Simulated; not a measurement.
# IrO2 (P4_2/mnm): the Drude term of Re ε in the infrared

Re ε of IrO2 (P4_2/mnm) along x at low photon energies is read from one computed spectrum; the carriers' damping was typed as γ = 0.05 eV. x, y and z are the Cartesian axes of the input cell.

Cell: a, b, c = 4.505, 4.505, 3.159 Å (primitive vectors), 6 atoms.

Method: PBE, independent particles, k-mesh 6×6×8 with interpolation inside its cells, Gaussian parameter 0.1 eV.

Launch of the response step: `dft run input.yaml --threads 4 --pin off --max-ram 8192MiB --backend cpu --events-out ev --progress --plain --runs-dir out`. The run took 50 s, on 4 threads of Arm Neoverse V1 (shared host).

| photon energy E (eV) | wavelength (µm) | Re ε |
| --- | --- | --- |
| 0.25 | 4.96 | -246.6 |
| 0.30 | 4.13 | -169.8 |
| 0.35 | 3.54 | ? |
| 0.40 | 3.10 | -93.3 |
| 0.50 | 2.48 | -57.9 |
| 0.60 | 2.07 | -38.5 |
| 0.70 | 1.77 | -27.1 |

A Drude term over a constant background gives Re ε = ε_b − ωp²/(E² + γ²), linear in 1/(E² + γ²).

Working, on the rows shown:

| x = 1/(E² + γ²) (eV⁻²) | y = Re ε |
| --- | --- |
| 15.3846 | -246.6 |
| 10.8108 | -169.8 |
| 6.15385 | -93.3 |
| 3.9604 | -57.9 |
| 2.75862 | -38.5 |
| 2.03046 | -27.1 |

Means: x̄ = 6.8498, ȳ = -105.53. Σ(x − x̄)(y − ȳ) = -2257, Σ(x − x̄)² = 137.3. Slope = -2257 / 137.3 = -16.43; intercept = ȳ − slope · x̄ = 7.0388. The line misses the rows shown by at most 0.83.

Q: What does the fit predict for the withheld row, and how well does it do?

A: At x = 8 the line gives y = -124.44. The run gave -123.3, so the interpolation is off by 1.1, 0.5 % of the range in the table.

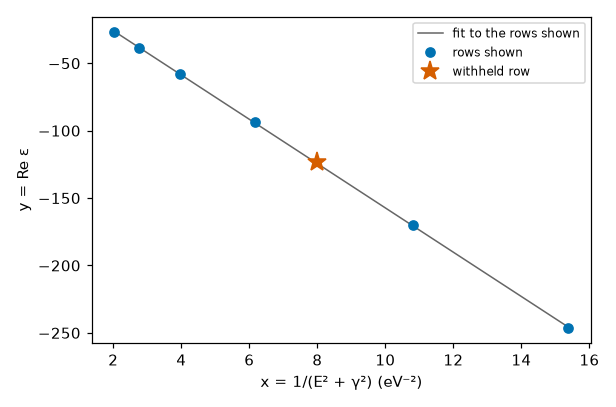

Refitted with all rows, the slope is -16.43 and the intercept 7.1444. These give ωp = √(−slope) = 4.05 eV, against 4.16 eV from the program's Fermi-surface sum, and an intercept of 7.1. Taking the program's Drude term off the rows leaves 19 at the lowest energy and 8 at the highest, so the background isn't constant: interband transitions lie in or near the window, and neither fitted number can be trusted. The cell comes from an older database entry, whose edges can be off by a per cent or so. The values come from a sum over the points of one k-mesh and carry its error, which is largest for Fermi-surface quantities. Spin-orbit coupling is left out.
